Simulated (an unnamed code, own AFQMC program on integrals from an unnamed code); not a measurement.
# The silicon atom (triplet): AFQMC on the coupled-cluster ladder, aug-cc-pVTZ, part 2 of 2

unnamed code, Gaussian basis, and an in-house AFQMC program on its integrals; all values are calculated; aug-cc-pVTZ, frozen cores. Earlier steps stand in the parts before.

### 11 Full CI (quintet)

The input, in.yaml:

```yaml
crystal:
  periodic: [false, false, false]
  atoms:
    - {symbol: Si, position_ang: [0.000000, 0.000000, 0.000000]}
basis:
  gaussian: {orbitals: aug-cc-pVTZ}
magnetization: {spin_polarized: false, initial_magnetization: 4}
correlation: {method: fci, electrons: outside_noble_gas}
```

Launch:

```sh
> dft run in.yaml --threads 1 --pin off --events-out ev --progress --plain --max-ram 24576MiB --backend cuda --devices 0, --max-vram 18GiB
```

Standard output:

```text
Functional definition: HF
  name "HF"
  cite "Fock, Z. Phys. 61, 126 (1930) doi:10.1007/BF01340294"
  parent pbe
  exchange = exact_x
  correlation = 0
465 factors; integrals over basis functions are off by at most 3.3e-8 eV
mean field evaluation 1: about -7855.9582 eV, gradient 9.2e0 eV
mean field evaluation 2: about -7855.9582 eV, gradient 9.2e0 eV
mean field evaluation 4: about -7857.5626 eV, gradient 4.6e-1 eV
mean field evaluation 8: about -7857.5647 eV, gradient 1.7e-1 eV
mean field -7857.56541779 eV, -288.7602030545 hartree, gradient 2.9e-6 eV, S^2 6.000000; 0 other end points of the search recorded, 0 dependent functions left out
mean field evaluation 16: about -7857.5534 eV, gradient 1.1e0 eV
5 core orbitals not correlated: weight in the atoms' cores, before any rotation towards them, 1.000 or more for the frozen orbitals, at most 0.000 for the correlated occupied ones
reference -7857.56541779 eV, -288.7602030545 hartree; 4, 0 occupied and 41, 45 virtual orbitals, 465 factors
state -7858.40195354 eV, -288.7909451765 hartree
Total energy: -7858.40195354 eV, -288.7909451765 hartree
```

It took 40 s on 1 × NVIDIA H100 80GB HBM3 with 1 thread of AMD EPYC 7R13 (Zen 3), shared host; peak host memory 1.6 GiB.

From the report: 18,890 determinants, symmetry Au.

### 12 CCSDT(Q) on UHF

The input, in.yaml:

```yaml
crystal:
  periodic: [false, false, false]
  atoms:
    - {symbol: Si, position_ang: [0.000000, 0.000000, 0.000000]}
basis:
  gaussian: {orbitals: aug-cc-pVTZ}
magnetization: {spin_polarized: true, initial_magnetization: 2}
correlation: {method: ccsdt_q, electrons: outside_noble_gas}
```

The command is unchanged.

Standard output, cut to the lines that bear on the results:

```text
Functional definition: HF
  name "HF"
  cite "Fock, Z. Phys. 61, 126 (1930) doi:10.1007/BF01340294"
  parent pbe
[...]
465 factors; integrals over basis functions are off by at most 3.3e-8 eV
[...]
mean field -7860.18926817 eV, -288.8566277775 hartree, gradient 2.5e-6 eV, S^2 2.015081; 6 other end points of the search recorded, 0 dependent functions left out
5 core orbitals not correlated: weight in the atoms' cores, before any rotation towards them, 1.000 or more for the frozen orbitals, at most 0.000 for the correlated occupied ones
reference -7860.18926817 eV, -288.8566277775 hartree; 3, 1 occupied and 42, 44 virtual orbitals, 465 factors
second order -1.54144918 eV of doubles, -0.00000000 eV of singles
cycle   1  -1.87630698 eV  change   -3.3e-1 eV  update   6.0e-2
[...]
cycle  12  -2.12211396 eV  change    2.0e-7 eV  update   3.7e-7
perturbative correction -0.00173693 eV, -0.0000638309 hartree
Total energy: -7862.31311906 eV, -288.9346778581 hartree
```

It took 17 s on 1 × NVIDIA H100 80GB HBM3 with 1 thread of AMD EPYC 7R13 (Zen 3), shared host; peak host memory 1.6 GiB.

From the report: ⟨S²⟩ of the determinant 2.015 (pure triplet: 2.00); correlation -2.1239 eV; T1 0.012; largest double amplitude 0.08.

### 13 Phaseless AFQMC, CISD trial on UHF

It reads the integrals that the CCSD(T) run on this determinant wrote.

Launch:

```sh
> afqmc ham --method phaseless --trial cisd --walkers 4000 --populations 20 --least-time 60 --time-step 0.005 --steps-per-block 50 --equilibration-blocks 28 --max-blocks 4000 --target-error 7e-05 --factor-cut 1e-05 --start spin_pure --seed 5615 --release-times 0.24,0.5,1,1.5 --release-step 0.02 --release-every 3 --taylor-order 6
```

Standard output:

```text
orbitals 45  electrons 3 1  factors 275 of 284
reference energy -288.85662776 Eh
CCSD correlation -0.07465316 Eh in 9 cycles, weight of the determinant in the CISD state 0.9319
energy of the start -288.931205 Eh
 block  time / (1/Eh)  mean weight  energy / Eh
     1     0.250  0.9999  -288.931345
     2     0.500  1.0000  -288.931741
     3     0.750  1.0000  -288.932159
     4     1.000  1.0000  -288.932633
     5     1.250  0.9998  -288.932943
     6     1.500  0.9999  -288.933277
     7     1.750  1.0000  -288.933480
     8     2.000  1.0001  -288.933662
     9     2.250  1.0000  -288.933875
    10     2.500  0.9999  -288.934211
    11     2.750  1.0001  -288.934289
    12     3.000  0.9998  -288.934335
    13     3.250  1.0000  -288.934304
    14     3.500  1.0000  -288.934250
    15     3.750  0.9998  -288.934474
    16     4.000  1.0000  -288.934681
    17     4.250  0.9999  -288.934616
    18     4.500  1.0001  -288.934519
    19     4.750  1.0000  -288.934480
    20     5.000  0.9999  -288.934451
    21     5.250  0.9999  -288.934295
    22     5.500  0.9999  -288.934343
    23     5.750  1.0001  -288.934394
    24     6.000  0.9998  -288.934455
    25     6.250  0.9999  -288.934395
    26     6.500  0.9999  -288.934347
    27     6.750  1.0000  -288.934367
    28     7.000  0.9997  -288.934534
    29     7.250  1.0000  -288.934454
    30     7.500  0.9999  -288.934331
    31     7.750  1.0001  -288.934293
    32     8.000  1.0000  -288.934297
    33     8.250  1.0000  -288.934311
    34     8.500  1.0000  -288.934296
    35     8.750  1.0000  -288.934087
    36     9.000  0.9998  -288.934101
    37     9.250  0.9999  -288.934099
    38     9.500  1.0002  -288.934090
    39     9.750  1.0001  -288.934327
    40    10.000  0.9996  -288.934251
    41    10.250  1.0000  -288.934358
    42    10.500  0.9998  -288.934497
    43    10.750  1.0000  -288.934437
    44    11.000  1.0000  -288.934362
    45    11.250  1.0000  -288.934298
    46    11.500  0.9999  -288.934418
    47    11.750  0.9999  -288.934454
    48    12.000  1.0000  -288.934676
    49    12.250  0.9999  -288.934346
    50    12.500  1.0001  -288.934567
    51    12.750  1.0000  -288.934606
    52    13.000  1.0002  -288.934444
    53    13.250  0.9997  -288.934326
    54    13.500  1.0001  -288.934303
    55    13.750  1.0000  -288.934325
    56    14.000  1.0000  -288.934365
    57    14.250  1.0000  -288.934454
    58    14.500  1.0001  -288.934540
    59    14.750  1.0002  -288.934364
    60    15.000  1.0000  -288.934594
    61    15.250  1.0001  -288.934450
    62    15.500  0.9998  -288.934451
    63    15.750  1.0002  -288.934583
    64    16.000  1.0000  -288.934560
    65    16.250  1.0001  -288.934619
    66    16.500  0.9998  -288.934490
    67    16.750  1.0000  -288.934182
    68    17.000  1.0002  -288.934260
    69    17.250  1.0001  -288.934254
    70    17.500  1.0000  -288.934269
    71    17.750  1.0000  -288.934210
    72    18.000  1.0000  -288.934234
    73    18.250  1.0003  -288.934189
    74    18.500  1.0000  -288.934159
    75    18.750  0.9999  -288.934142
    76    19.000  1.0001  -288.934141
    77    19.250  0.9998  -288.934102
    78    19.500  1.0001  -288.934173
error from the spread of 20 populations
released: time / (1/Eh)  energy / Eh  error  mean overlap
  0.24  -288.934424  0.000037  0.9977
  0.50  -288.934509  0.000043  0.9976
  1.00  -288.934519  0.000031  0.9976
  1.50  -288.934606  0.000031  0.9966
energy -288.934343 +/- 0.000042 Eh
```

Hardware: 1 × NVIDIA H100 80GB HBM3 with 2 threads of AMD EPYC 7R13 (Zen 3), shared host.

Energy -7862.3040 ± 0.0011 eV. Caveats: constraint bias not in the error.

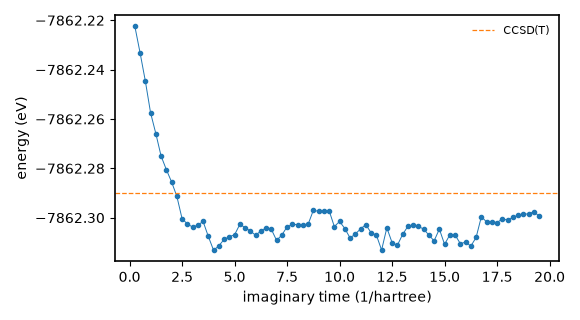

Block energies along the walk.

### 14 Phaseless AFQMC, single-determinant trial on UHF

It reads the integrals that the CCSD(T) run on this determinant wrote.

Launch:

```sh
> afqmc ham --method phaseless --trial hf --walkers 4000 --populations 20 --least-time 40 --time-step 0.005 --steps-per-block 20 --equilibration-blocks 112 --max-blocks 4000 --target-error 0.00036 --factor-cut 1e-05 --start spin_pure --seed 3073 --taylor-order 6
```

Standard output:

```text
orbitals 45  electrons 3 1  factors 275 of 284
reference energy -288.85662776 Eh
CCSD correlation -0.07465316 Eh in 9 cycles, weight of the determinant in the CISD state 0.9319
energy of the start -288.856762 Eh
 block  time / (1/Eh)  mean weight  energy / Eh
     1     0.100  1.0002  -288.866308
     2     0.200  1.0002  -288.874514
     3     0.300  1.0004  -288.881280
     4     0.400  1.0002  -288.887193
     5     0.500  1.0003  -288.892086
     6     0.600  1.0003  -288.896351
     7     0.700  1.0003  -288.900390
     8     0.800  1.0003  -288.903752
     9     0.900  1.0001  -288.906680
    10     1.000  1.0003  -288.909343
    17     1.700  1.0000  -288.920212
    25     2.500  1.0000  -288.929822
    33     3.300  0.9999  -288.931268
    41     4.100  0.9999  -288.934079
    49     4.900  0.9999  -288.931873
    57     5.700  0.9999  -288.933206
    65     6.500  1.0000  -288.935215
    73     7.300  1.0002  -288.934647
    81     8.100  1.0001  -288.932968
    89     8.900  1.0000  -288.931102
    97     9.700  1.0001  -288.933335
   105    10.500  1.0001  -288.931559
   113    11.300  0.9999  -288.934191
   121    12.100  1.0000  -288.934143
   129    12.900  1.0001  -288.930238
   137    13.700  0.9998  -288.932771
   145    14.500  1.0002  -288.930015
   153    15.300  1.0000  -288.932072
   161    16.100  1.0001  -288.930706
   169    16.900  0.9999  -288.930088
   177    17.700  0.9999  -288.932592
   185    18.500  1.0001  -288.932990
   193    19.300  0.9999  -288.932306
   201    20.100  1.0000  -288.929024
   209    20.900  0.9997  -288.929281
   217    21.700  1.0000  -288.930156
   225    22.500  1.0002  -288.930424
   233    23.300  1.0001  -288.930875
   241    24.100  1.0001  -288.930299
   249    24.900  0.9999  -288.930446
   257    25.700  1.0003  -288.932236
   265    26.500  1.0000  -288.929470
   273    27.300  1.0000  -288.930036
   281    28.100  1.0002  -288.930040
   289    28.900  1.0002  -288.928598
   297    29.700  1.0001  -288.929806
   305    30.500  1.0002  -288.928504
   313    31.300  1.0002  -288.929481
   321    32.100  0.9996  -288.930496
error from the spread of 20 populations
energy -288.930771 +/- 0.000369 Eh
```

Hardware: 1 × NVIDIA H100 80GB HBM3 with 2 threads of AMD EPYC 7R13 (Zen 3), shared host.

Energy -7862.2068 ± 0.0101 eV. Caveats: constraint bias not in the error.

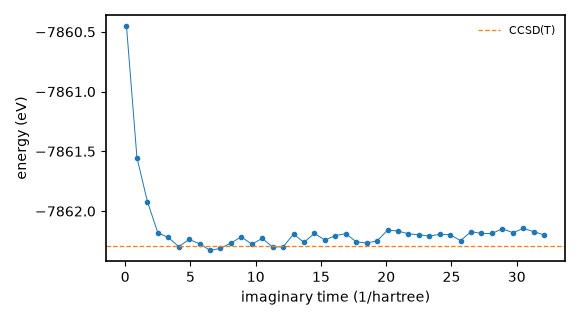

Block energies along the walk.

### 15 Free-projection AFQMC, CISD trial on UHF

It reads the integrals that the CCSD(T) run on this determinant wrote.

Launch:

```sh
> afqmc ham --method free --trial cisd --walkers 4000 --time-step 0.03 --max-blocks 4000 --target-error 0.00014 --factor-cut 1e-05 --seed 4039 --times 0,0.3,0.6,1.2,1.8,2.4,3.6,4.8,6 --taylor-order 8
```

Standard output:

```text
orbitals 45  electrons 3 1  factors 275 of 284
reference energy -288.85662776 Eh
CCSD correlation -0.07465316 Eh in 9 cycles, weight of the determinant in the CISD state 0.9319
repeat  energy at the last time / Eh  error
    10  -288.934643  0.000040
    20  -288.934697  0.000043
    30  -288.934712  0.000034
time / (1/Eh)  energy / Eh  error  mean overlap
  0.00  -288.931283  0.000001  1.0734
  0.30  -288.932799  0.000007  1.0721
  0.60  -288.933552  0.000010  1.0723
  1.20  -288.934210  0.000011  1.0725
  1.80  -288.934481  0.000011  1.0714
  2.40  -288.934582  0.000014  1.0722
  3.60  -288.934666  0.000025  1.0741
  4.80  -288.934668  0.000025  1.0786
  6.00  -288.934708  0.000033  1.0795
energy -288.934708 +/- 0.000033 Eh
```

Hardware: 1 × NVIDIA H100 80GB HBM3 with 2 threads of AMD EPYC 7R13 (Zen 3), shared host.

Energy -7862.3139 ± 0.0009 eV. Caveats: remainder of the start not in the error.

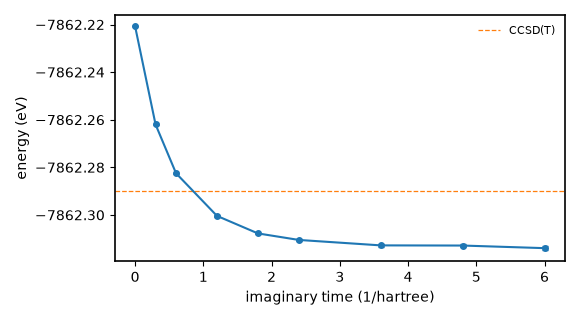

Energy against projection time, with error bars.

### 16 AFQMC on the ladder

The full CI on restricted orbitals is not used as the yardstick for these unrestricted rows.

On the UHF determinant, counted from CCSDT(Q) (a yardstick, not exact):

```tsv
level	energy (eV)	from CCSDT(Q) (kJ/mol)	statistical error (kJ/mol)
HF	-7860.1893	+204.9	
MP2	-7861.7307	+56.2	
CCSD	-7862.2207	+8.9	
CCSD(T)	-7862.2901	+2.2	
CCSDT(Q)	-7862.3131	0.0	
Phaseless AFQMC, CISD trial, step 0.005, 4000 walkers	-7862.3040	+0.9	0.1
Phaseless AFQMC, single-determinant trial, step 0.005, 4000 walkers	-7862.2068	+10.3	1.0
Free-projection AFQMC, CISD trial, step 0.03, 4000 walkers	-7862.3139	-0.1	0.1
```

The functionals' totals stand on their own zeros and serve differences with other points: PBE -7870.270 eV; r2SCAN -7873.519 eV; PBE0 -7871.011 eV; B3LYP -7874.887 eV; wB97M-V -7873.830 eV; B2PLYP -7871.137 eV.

### 17 Summary of results

This closing draws on all 2 parts.

| quantity | value |
| --- | --- |
| CCSD(T) on UHF from CCSDT(Q) | +2.2 kJ/mol |
| Phaseless AFQMC, CISD trial on UHF from CCSDT(Q) | +0.9 ± 0.1 kJ/mol |
| Phaseless AFQMC, single-determinant trial on UHF from CCSDT(Q) | +10.3 ± 1.0 kJ/mol |
| Free-projection AFQMC, CISD trial on UHF from CCSDT(Q) | -0.1 ± 0.1 kJ/mol |

What this shows: On UHF the phaseless walk with the CISD trial lies +0.9 kJ/mol from CCSDT(Q), 8 times its error bar. A single-determinant trial moves the result by +9.4 kJ/mol. Free projection has no constraint; at the last time it gives -0.1 ± 0.1 kJ/mol, and from a start that isn't spin pure other spins can mix in. Error bars are statistical and leave out the constraint, the time step and what remains of the start.
